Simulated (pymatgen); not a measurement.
# CoO seen with X-rays and with neutrons

CoO, trigonal, space group R3m (No. 160), with a = 3.204 Å and c = 7.699 Å (computed by DFT). Both patterns were computed from this one structure by kinematic theory, for Mo Kα radiation (0.7107 Å) and neutrons of 1 Å (nuclear scattering alone). The axis Q = 4π sin θ/λ doesn’t depend on the wavelength, so lines of the same planes stand at the same place.

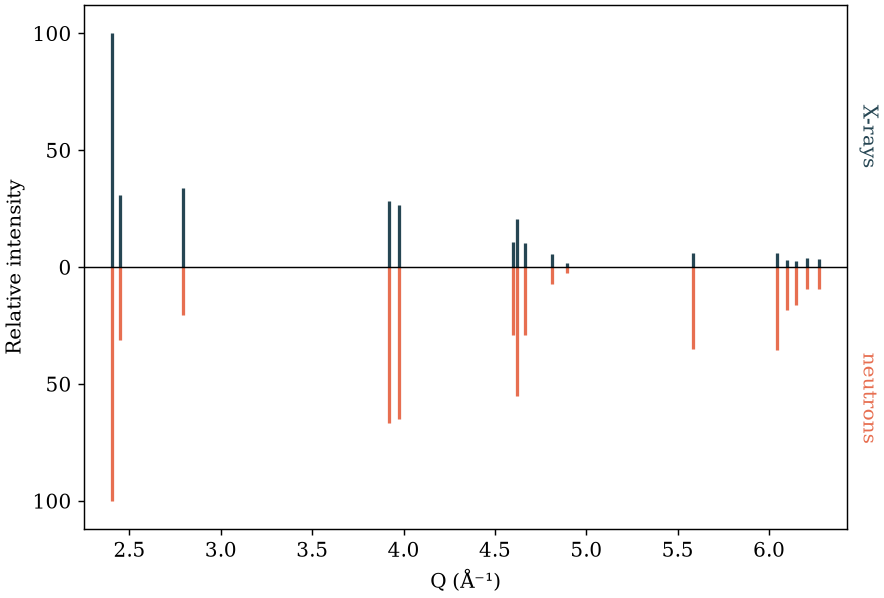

(101), at d = 2.611 Å, is the strongest line with both in the range shown. (110) goes from 28 % with X-rays to 66 % with neutrons. X-rays scatter from electrons, so Co with 27 of them outweighs O with 8, and the atoms' scattering falls off towards high Q. Neutrons scatter from nuclei, without such a fall-off, and with scattering lengths that have nothing to do with the number of electrons: 2.5 fm for Co and 5.8 fm for O. The X-ray pattern was computed with B factors of 1.0 to 1.8 Å², the neutron pattern with the atoms at rest. Both patterns are scaled to their strongest line in the range shown; lines under about 2 % are missing. The structure is taken as given: this run doesn't tell whether it is the form that the compound takes at room conditions.

Measured cost of the runs behind these results (pymatgen, CoO), all on 1 thread of Arm Neoverse V1, shared host:

| run | wall time |
| --- | --- |
| X-ray powder pattern | 1.4 s |
| neutron powder pattern | 1.4 s |
